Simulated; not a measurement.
# Molecular dynamics, with input and output: B4H4S

- system: B4H4S (closo-2-SB4 (no H on S))
- method: RKS r2SCAN/6-31G*

The geometry comes from this level: PBE-D4/def2-SVP. Figures and captions count atoms from 1; the log counts them from 0 in places.

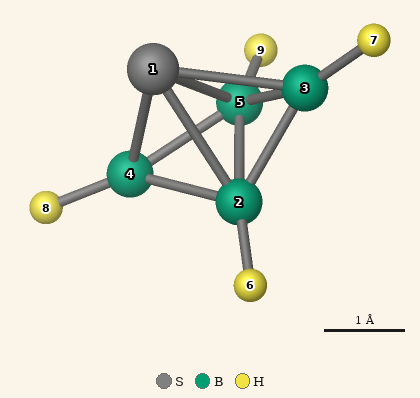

Fig. 1: The input geometry (ball-and-stick view, seen at a tilt; atoms are numbered from 1 in the order of the input).

**Input**
```yaml
crystal:
  periodic: [false, false, false]
  atoms:
    - {symbol: S, position_ang: [0.176573, 0.922438, 1.125592]}
    - {symbol: B, position_ang: [0.649656, -0.692120, -0.015014]}
    - {symbol: B, position_ang: [0.841405, 0.824228, -0.682621]}
    - {symbol: B, position_ang: [-0.818426, -0.703736, 0.829773]}
    - {symbol: B, position_ang: [-0.738580, 0.227942, -0.551244]}
    - {symbol: H, position_ang: [1.480513, -1.555909, 0.111705]}
    - {symbol: H, position_ang: [1.545917, 1.620247, -1.238159]}
    - {symbol: H, position_ang: [-1.484549, -1.299365, 1.629857]}
    - {symbol: H, position_ang: [-1.652510, 0.656285, -1.209878]}
basis:
  gaussian: {orbitals: "6-31G*"}
hamiltonian: {xc: {name: r2SCAN}}
md: {timestep: 1 fs, n_steps: 15, ensemble: nvt_langevin, temperature: 500, initial_velocities: maxwell_boltzmann, friction: 0.01, seed: 236}
scf: {omitted_lower_state_checks: [starts]}
```

Run on 4 threads of Arm Neoverse V2, 23 GiB of memory available, shared host.

Launched with:
```bash
dft run in.yaml --threads 4 --pin off --events-out ev --progress --plain --max-ram 3916MiB
```

**What the program printed**
```
Functional definition: r2SCAN
  name "r2SCAN"
  cite "Furness, Kaplan, Ning, Perdew & Sun, J. Phys. Chem. Lett. 11, 8208 (2020) doi:10.1021/acs.jpclett.0c02405"
  cite "Furness, Kaplan, Ning, Perdew & Sun, J. Phys. Chem. Lett. 11, 9248 (2020) doi:10.1021/acs.jpclett.0c03077"
  parent r2scan
  parameter k0 = 0.174
  parameter k1 = 0.065
  parameter a1 = 4.9479
  exchange = r2scan_x(k0 = k0, k1 = k1, a1 = a1)
  correlation = r2scan_c
these checks for a lower state are left out or cut short: starts
950 factors; their error is unknown
mean field evaluation 1: about -13596.0106 eV, gradient 4.3e1 eV
mean field evaluation 2: about -13582.5728 eV, gradient 7.7e1 eV
mean field evaluation 4: about -13601.6983 eV, gradient 5.2e0 eV
mean field evaluation 8: about -13601.7916 eV, gradient 1.2e-1 eV
mean field evaluation 16: about -13601.7131 eV, gradient 1.1e-4 eV
mean field -13601.71310444 eV, -499.8537370158 hartree, gradient 5.2e-6 eV, S^2 0.000000; 0 other end points of the search recorded, 0 dependent functions left out
the calculation of the forces begins
reference -13601.71311218 eV, -499.8537373002 hartree; 20, 20 occupied and 67, 67 virtual orbitals, 950 factors
md step     0: t =     0.00 fs  T =   444.4 K  F+E_penalty+E_count = -13601.71310444 eV  E_kin = 0.517040 eV  (28 SCF iters)
these checks for a lower state are left out or cut short: starts, cluster_reference, orbital_swaps, neighbouring_geometries, increment
950 factors; their error is unknown
mean field -13601.67234023 eV, -499.8522389587 hartree, gradient 2.0e-5 eV, S^2 0.000000; 0 other end points of the search recorded, 0 dependent functions left out
[... from here on the field's lines of each further geometry are left out, up to the last ...]
md step     1: t =     1.00 fs  T =   411.5 K  F+E_penalty+E_count = -13601.67234023 eV  E_kin = 0.478659 eV  (33 SCF iters)
md step     2: t =     2.00 fs  T =   359.2 K  F+E_penalty+E_count = -13601.60654898 eV  E_kin = 0.417820 eV  (33 SCF iters)
md step     3: t =     3.00 fs  T =   333.0 K  F+E_penalty+E_count = -13601.55064163 eV  E_kin = 0.387388 eV  (33 SCF iters)
md step     4: t =     4.00 fs  T =   314.3 K  F+E_penalty+E_count = -13601.53359492 eV  E_kin = 0.365638 eV  (33 SCF iters)
md step     5: t =     5.00 fs  T =   350.4 K  F+E_penalty+E_count = -13601.55248471 eV  E_kin = 0.407607 eV  (33 SCF iters)
md step     6: t =     6.00 fs  T =   363.4 K  F+E_penalty+E_count = -13601.54860709 eV  E_kin = 0.422804 eV  (33 SCF iters)
md step     7: t =     7.00 fs  T =   317.9 K  F+E_penalty+E_count = -13601.46620331 eV  E_kin = 0.369770 eV  (32 SCF iters)
md step     8: t =     8.00 fs  T =   241.6 K  F+E_penalty+E_count = -13601.34282294 eV  E_kin = 0.281069 eV  (33 SCF iters)
md step     9: t =     9.00 fs  T =   190.7 K  F+E_penalty+E_count = -13601.27591741 eV  E_kin = 0.221806 eV  (33 SCF iters)
md step    10: t =    10.00 fs  T =   207.1 K  F+E_penalty+E_count = -13601.30647075 eV  E_kin = 0.240911 eV  (33 SCF iters)
md step    11: t =    11.00 fs  T =   268.3 K  F+E_penalty+E_count = -13601.36896041 eV  E_kin = 0.312100 eV  (33 SCF iters)
md step    12: t =    12.00 fs  T =   268.2 K  F+E_penalty+E_count = -13601.38675530 eV  E_kin = 0.311978 eV  (33 SCF iters)
md step    13: t =    13.00 fs  T =   212.6 K  F+E_penalty+E_count = -13601.35733809 eV  E_kin = 0.247297 eV  (33 SCF iters)
md step    14: t =    14.00 fs  T =   208.7 K  F+E_penalty+E_count = -13601.32610851 eV  E_kin = 0.242802 eV  (33 SCF iters)
the calculation of the forces begins
reference -13601.33497032 eV, -499.8398408432 hartree; 20, 20 occupied and 67, 67 virtual orbitals, 950 factors
these checks for a lower state are left out or cut short: starts
950 factors; their error is unknown
mean field -13601.33496264 eV, -499.8398405612 hartree, gradient 2.3e-5 eV, S^2 0.000000; 0 other end points of the search recorded, 0 dependent functions left out
the calculation of the forces begins
reference -13601.33497032 eV, -499.8398408431 hartree; 20, 20 occupied and 67, 67 virtual orbitals, 950 factors
md step    15: t =    15.00 fs  T =   206.0 K  F+E_penalty+E_count = -13601.33496264 eV  E_kin = 0.239599 eV  (14 SCF iters)
```

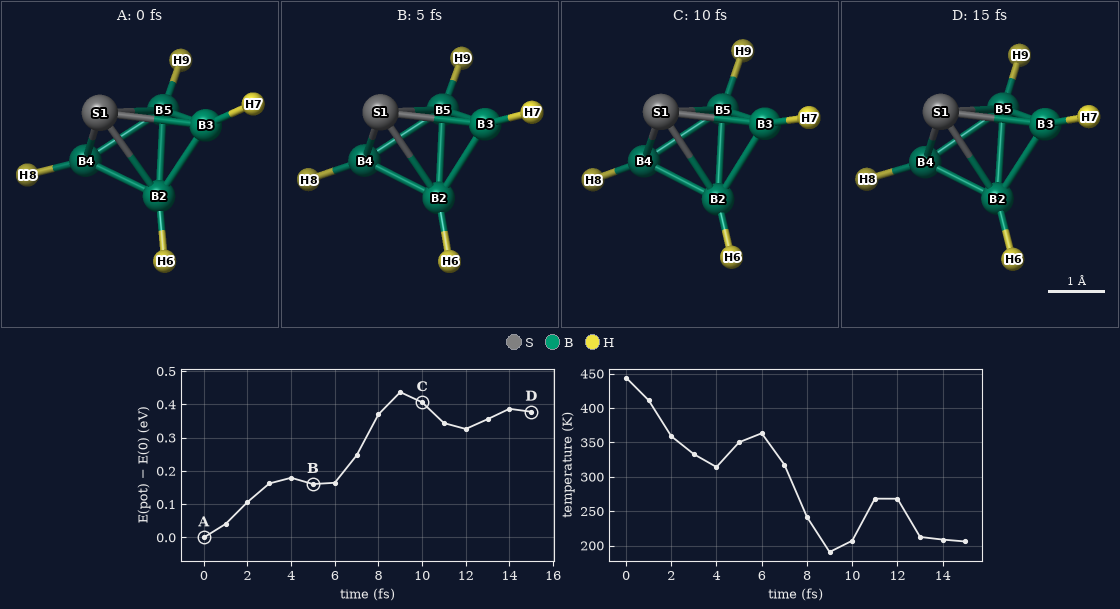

Fig. 2: Frames of the molecular dynamics (ball-and-stick, seen at a tilt) above the curves, on which the letters mark them. The trajectory kept here has 16 frames over 15 fs. The temperature starts at 444 K, ranges from 191 to 444 K and averages 225 K over the second half. The potential energy ends 0.378 eV above its first value. After an unweighted best fit of the last frame on the first, the root-mean-square displacement is 0.14 Å, and H6 has moved furthest (0.24 Å).

```
Total energy: -13601.33497032 eV, -499.8398408431 hartree
Atom 0 at     0.179873     0.946227     1.080597 Å, force     1.026641     0.463462     0.891533 eV/Å
Atom 1 at     0.648259    -0.767868     0.020131 Å, force     1.138615     0.161685     0.116661 eV/Å
Atom 2 at     0.791284     0.805564    -0.714353 Å, force     1.787355     0.626970    -0.129668 eV/Å
Atom 3 at    -0.692027    -0.698961     0.928367 Å, force    -1.295597    -1.685617     0.853095 eV/Å
Atom 4 at    -0.697742     0.237308    -0.494968 Å, force     0.027630    -0.801573    -0.118611 eV/Å
Atom 5 at     1.743160    -1.374247     0.072274 Å, force    -1.251729     0.604022    -0.207967 eV/Å
Atom 6 at     1.712056     1.481947    -1.162155 Å, force    -0.977684    -0.472843     0.163523 eV/Å
Atom 7 at    -1.360432    -1.366698     1.752030 Å, force     0.571510     1.113444    -0.980063 eV/Å
Atom 8 at    -1.544658     0.765414    -1.070834 Å, force    -1.026742    -0.009549    -0.588504 eV/Å
Dipole moment:     0.092569     0.146159     0.048067 e Å
Checks for a lower state left out: starts
```

**Trajectory as extended XYZ (Å, eV, eV/Å), 16 frames, from step=0 to step=15**
```
9
Properties=species:S:1:pos:R:3:forces:R:3 step=0 time_fs=0.0 energy=-13601.71310 temperature=444.4
S     0.1766    0.9224    1.1256   -0.0233  -0.1203  -0.1466
B     0.6497   -0.6921   -0.0150    0.1235  -0.0269   0.0437
B     0.8414    0.8242   -0.6826    0.0490   0.0067  -0.0247
B    -0.8184   -0.7037    0.8298   -0.0506  -0.0176   0.0112
B    -0.7386    0.2279   -0.5512   -0.1162   0.0664   0.0044
H     1.4805   -1.5559    0.1117   -0.2737   0.2862  -0.0372
H     1.5459    1.6202   -1.2382   -0.2591  -0.2783   0.2090
H    -1.4845   -1.2994    1.6299    0.2481   0.2207  -0.2795
H    -1.6525    0.6563   -1.2099    0.3023  -0.1370   0.2197
9
Properties=species:S:1:pos:R:3:forces:R:3 step=1 time_fs=1.0 energy=-13601.67234 temperature=411.5
S     0.1747    0.9239    1.1210    0.0932  -0.0756   0.0010
B     0.6504   -0.6994   -0.0133    0.2370  -0.1444   0.0924
B     0.8313    0.8237   -0.6845    0.3962   0.1150  -0.1128
B    -0.8135   -0.7009    0.8365   -0.4218  -0.5397   0.4217
B    -0.7348    0.2330   -0.5447    0.1278  -0.1963   0.1760
H     1.5109   -1.5562    0.1014   -0.5165   0.5119  -0.0635
H     1.5693    1.6004   -1.2398   -0.4146  -0.3455   0.2836
H    -1.4905   -1.3372    1.6471    0.6218   0.6770  -0.7403
H    -1.6199    0.6755   -1.1951   -0.1231  -0.0024  -0.0580
9
Properties=species:S:1:pos:R:3:forces:R:3 step=2 time_fs=2.0 energy=-13601.60655 temperature=359.2
S     0.1728    0.9252    1.1162    0.2122  -0.0214   0.1663
B     0.6516   -0.7063   -0.0112    0.2595  -0.1805   0.1322
B     0.8225    0.8235   -0.6860    0.6983   0.1743  -0.1737
B    -0.8089   -0.6982    0.8451   -0.5921  -0.8856   0.5659
B    -0.7306    0.2374   -0.5384    0.4207  -0.5101   0.4020
H     1.5376   -1.5521    0.0907   -0.6784   0.6422  -0.0707
H     1.5917    1.5791   -1.2387   -0.5356  -0.3677   0.3269
H    -1.4933   -1.3669    1.6559    0.8139   0.9707  -0.9647
H    -1.5875    0.6933   -1.1779   -0.5985   0.1781  -0.3843
9
Properties=species:S:1:pos:R:3:forces:R:3 step=3 time_fs=3.0 energy=-13601.55064 temperature=333.0
S     0.1710    0.9262    1.1118    0.3329   0.0284   0.3286
B     0.6535   -0.7135   -0.0094    0.1684  -0.1085   0.1692
B     0.8144    0.8232   -0.6877    0.9505   0.1834  -0.1787
B    -0.8045   -0.6963    0.8542   -0.5735  -1.0398   0.4894
B    -0.7254    0.2415   -0.5321    0.6701  -0.8417   0.6203
H     1.5599   -1.5422    0.0805   -0.7348   0.6629  -0.0647
H     1.6114    1.5572   -1.2317   -0.5959  -0.3327   0.3147
H    -1.4881   -1.3840    1.6569    0.8275   1.0826  -0.9816
H    -1.5561    0.7110   -1.1625   -1.0451   0.3654  -0.6971
9
Properties=species:S:1:pos:R:3:forces:R:3 step=4 time_fs=4.0 energy=-13601.53360 temperature=314.3
S     0.1696    0.9271    1.1075    0.4568   0.0704   0.4939
B     0.6562   -0.7213   -0.0075   -0.0334   0.0708   0.1932
B     0.8071    0.8231   -0.6897    1.1108   0.1132  -0.1154
B    -0.7999   -0.6954    0.8631   -0.3732  -1.0061   0.2184
B    -0.7191    0.2458   -0.5260    0.6206  -1.0453   0.6346
H     1.5767   -1.5282    0.0709   -0.6814   0.5869  -0.0507
H     1.6259    1.5335   -1.2198   -0.5536  -0.2133   0.2310
H    -1.4708   -1.3913    1.6491    0.6589   1.0157  -0.8028
H    -1.5349    0.7337   -1.1518   -1.2056   0.4078  -0.8021
9
Properties=species:S:1:pos:R:3:forces:R:3 step=5 time_fs=5.0 energy=-13601.55249 temperature=350.4
S     0.1684    0.9284    1.1035    0.5819   0.1049   0.6543
B     0.6599   -0.7290   -0.0049   -0.4281   0.4132   0.2000
B     0.8006    0.8231   -0.6920    1.1052  -0.0594   0.0269
B    -0.7948   -0.6953    0.8720   -0.0269  -0.7990  -0.2199
B    -0.7129    0.2487   -0.5193    0.1728  -0.9991   0.3413
H     1.5851   -1.5061    0.0621   -0.4278   0.3465  -0.0252
H     1.6321    1.5071   -1.2062   -0.3659   0.0109   0.0673
H    -1.4466   -1.3904    1.6339    0.3392   0.7783  -0.4456
H    -1.5285    0.7632   -1.1474   -0.9502   0.2038  -0.5992
9
Properties=species:S:1:pos:R:3:forces:R:3 step=6 time_fs=6.0 energy=-13601.54861 temperature=363.4
S     0.1677    0.9305    1.0997    0.7010   0.1340   0.7975
B     0.6630   -0.7369   -0.0019   -0.9576   0.8638   0.2002
B     0.7953    0.8234   -0.6944    0.9103  -0.3379   0.2429
B    -0.7887   -0.6961    0.8815    0.4756  -0.3814  -0.8451
B    -0.7071    0.2492   -0.5124   -0.5111  -0.7439  -0.1508
H     1.5867   -1.4798    0.0553   -0.0031  -0.0101   0.0014
H     1.6319    1.4786   -1.1935   -0.0387   0.3228  -0.1629
H    -1.4177   -1.3814    1.6140   -0.1520   0.3349   0.1134
H    -1.5344    0.7955   -1.1496   -0.4242  -0.1822  -0.1966
9
Properties=species:S:1:pos:R:3:forces:R:3 step=7 time_fs=7.0 energy=-13601.46620 temperature=317.9
S     0.1673    0.9325    1.0958    0.8116   0.1660   0.9300
B     0.6652   -0.7449    0.0010   -1.4865   1.2985   0.2032
B     0.7911    0.8239   -0.6969    0.6398  -0.6300   0.4616
B    -0.7817   -0.6979    0.8913    1.0724   0.1824  -1.5853
B    -0.7021    0.2486   -0.5061   -1.1743  -0.4459  -0.6329
H     1.5869   -1.4559    0.0507    0.4541  -0.3606   0.0180
H     1.6311    1.4519   -1.1832    0.3173   0.6271  -0.3918
H    -1.3865   -1.3699    1.5968   -0.7486  -0.2448   0.7881
H    -1.5472    0.8269   -1.1540    0.1142  -0.5926   0.2090
9
Properties=species:S:1:pos:R:3:forces:R:3 step=8 time_fs=8.0 energy=-13601.34282 temperature=241.6
S     0.1673    0.9339    1.0921    0.9084   0.2048   1.0433
B     0.6662   -0.7525    0.0035   -1.9186   1.6350   0.2144
B     0.7867    0.8234   -0.6996    0.5084  -0.7689   0.5793
B    -0.7733   -0.6995    0.9009    1.5398   0.6432  -2.1805
B    -0.6983    0.2473   -0.5005   -1.6539  -0.2293  -0.9754
H     1.5903   -1.4335    0.0471    0.8499  -0.6397   0.0219
H     1.6333    1.4336   -1.1744    0.5259   0.7912  -0.5269
H    -1.3604   -1.3609    1.5886   -1.2417  -0.7375   1.3432
H    -1.5586    0.8523   -1.1554    0.4819  -0.8988   0.4808
9
Properties=species:S:1:pos:R:3:forces:R:3 step=9 time_fs=9.0 energy=-13601.27592 temperature=190.7
S     0.1681    0.9353    1.0890    0.9821   0.2535   1.1313
B     0.6659   -0.7585    0.0061   -2.0636   1.7407   0.2342
B     0.7822    0.8216   -0.7016    0.7006  -0.6352   0.4992
B    -0.7627   -0.7006    0.9087    1.6224   0.7170  -2.3223
B    -0.6950    0.2461   -0.4955   -1.9733  -0.1060  -1.1964
H     1.6004   -1.4149    0.0449    1.0194  -0.7360   0.0088
H     1.6424    1.4264   -1.1693    0.4286   0.7164  -0.4869
H    -1.3451   -1.3566    1.5940   -1.3982  -0.8729   1.5051
H    -1.5670    0.8656   -1.1536    0.6821  -1.0776   0.6271
9
Properties=species:S:1:pos:R:3:forces:R:3 step=10 time_fs=10.0 energy=-13601.30647 temperature=207.1
S     0.1693    0.9369    1.0865    1.0380   0.3155   1.1856
B     0.6647   -0.7619    0.0087   -1.7862   1.5586   0.2502
B     0.7787    0.8194   -0.7029    1.1384  -0.3041   0.2729
B    -0.7504   -0.7010    0.9134    1.1785   0.2555  -1.8417
B    -0.6925    0.2452   -0.4917   -2.1386  -0.0591  -1.3125
H     1.6200   -1.4018    0.0447    0.8314  -0.5861  -0.0206
H     1.6583    1.4278   -1.1690    0.0789   0.4608  -0.3116
H    -1.3405   -1.3613    1.6166   -1.0825  -0.5024   1.1106
H    -1.5717    0.8669   -1.1485    0.7419  -1.1388   0.6671
9
Properties=species:S:1:pos:R:3:forces:R:3 step=11 time_fs=11.0 energy=-13601.36896 temperature=268.3
S     0.1709    0.9386    1.0845    1.0712   0.3725   1.1890
B     0.6623   -0.7643    0.0107   -1.1743   1.1975   0.2559
B     0.7769    0.8169   -0.7042    1.6416   0.0948   0.0074
B    -0.7372   -0.7001    0.9167    0.4425  -0.4792  -1.0161
B    -0.6915    0.2439   -0.4907   -2.0706  -0.0926  -1.2712
H     1.6480   -1.3941    0.0464    0.3536  -0.2682  -0.0601
H     1.6782    1.4374   -1.1713   -0.3827   0.1216  -0.0824
H    -1.3451   -1.3733    1.6501   -0.5092   0.1278   0.4027
H    -1.5701    0.8585   -1.1371    0.6279  -1.0743   0.5749
9
Properties=species:S:1:pos:R:3:forces:R:3 step=12 time_fs=12.0 energy=-13601.38675 temperature=268.2
S     0.1731    0.9407    1.0830    1.0828   0.4149   1.1501
B     0.6592   -0.7660    0.0129   -0.4420   0.8084   0.2468
B     0.7773    0.8139   -0.7062    2.0328   0.4385  -0.1981
B    -0.7242   -0.6988    0.9197   -0.2835  -1.1493  -0.2045
B    -0.6917    0.2420   -0.4907   -1.7824  -0.2007  -1.1018
H     1.6786   -1.3904    0.0510   -0.2135   0.0760  -0.1023
H     1.6974    1.4507   -1.1743   -0.7926  -0.1930   0.1152
H    -1.3556   -1.3861    1.6853    0.0419   0.7034  -0.2775
H    -1.5634    0.8410   -1.1214    0.3565  -0.8981   0.3722
9
Properties=species:S:1:pos:R:3:forces:R:3 step=13 time_fs=13.0 energy=-13601.35734 temperature=212.6
S     0.1752    0.9429    1.0820    1.0810   0.4428   1.0847
B     0.6554   -0.7669    0.0150    0.2520   0.4783   0.2235
B     0.7797    0.8109   -0.7087    2.2107   0.6538  -0.2881
B    -0.7126   -0.6978    0.9225   -0.8186  -1.5686   0.3792
B    -0.6934    0.2402   -0.4910   -1.2938  -0.3771  -0.8313
H     1.7072   -1.3881    0.0579   -0.7288   0.3642  -0.1446
H     1.7120    1.4638   -1.1739   -1.0547  -0.4137   0.2282
H    -1.3637   -1.3919    1.7157    0.4050   1.0526  -0.7314
H    -1.5533    0.8192   -1.1040   -0.0527  -0.6322   0.0797
9
Properties=species:S:1:pos:R:3:forces:R:3 step=14 time_fs=14.0 energy=-13601.32611 temperature=208.7
S     0.1775    0.9447    1.0811    1.0590   0.4583   0.9969
B     0.6515   -0.7676    0.0174    0.7956   0.2625   0.1789
B     0.7841    0.8081   -0.7115    2.1482   0.7297  -0.2672
B    -0.7020   -0.6977    0.9254   -1.1397  -1.7268   0.7121
B    -0.6961    0.2390   -0.4927   -0.6277  -0.6182  -0.4590
H     1.7302   -1.3836    0.0661   -1.0943   0.5469  -0.1838
H     1.7180    1.4759   -1.1690   -1.1348  -0.5234   0.2479
H    -1.3643   -1.3854    1.7382    0.5624   1.1695  -0.9469
H    -1.5449    0.7935   -1.0866   -0.5686  -0.2985  -0.2789
9
Properties=species:S:1:pos:R:3:forces:R:3 step=15 time_fs=15.0 energy=-13601.33496 temperature=206.0
S     0.1799    0.9462    1.0806    1.0266   0.4635   0.8915
B     0.6483   -0.7679    0.0201    1.1386   0.1617   0.1167
B     0.7913    0.8056   -0.7144    1.7874   0.6270  -0.1297
B    -0.6920   -0.6990    0.9284   -1.2956  -1.6856   0.8531
B    -0.6977    0.2373   -0.4950    0.0276  -0.8016  -0.1186
H     1.7432   -1.3742    0.0723   -1.2517   0.6040  -0.2080
H     1.7121    1.4819   -1.1622   -0.9777  -0.4728   0.1635
H    -1.3604   -1.3667    1.7520    0.5715   1.1134  -0.9801
H    -1.5447    0.7654   -1.0708   -1.0267  -0.0095  -0.5885
```

**Results in brief**

```tsv
quantity	value
outcome	finished
mean temperature over the second half	225 K
trajectory	15 steps, 15 fs
ensemble	nvt_langevin
temperature in the input	500 K
time step	1 fs
potential energy (last step)	−13601.3350 eV
SCF solution under orbital rotations (last step)	stable
largest force (length of the vector) (last step)	2.291 eV/Å
dipole moment (last step)	0.86 D
wall time	20 s (CPU time 76 s)
peak memory	0.37 GiB
```

**Notes**

So short a trajectory is not equilibrated. The logged temperature at the start can lie below the typed one, since it is counted over all degrees of freedom. The mean temperature stays far from the 500 K of the thermostat over the second half: the run isn't equilibrated.
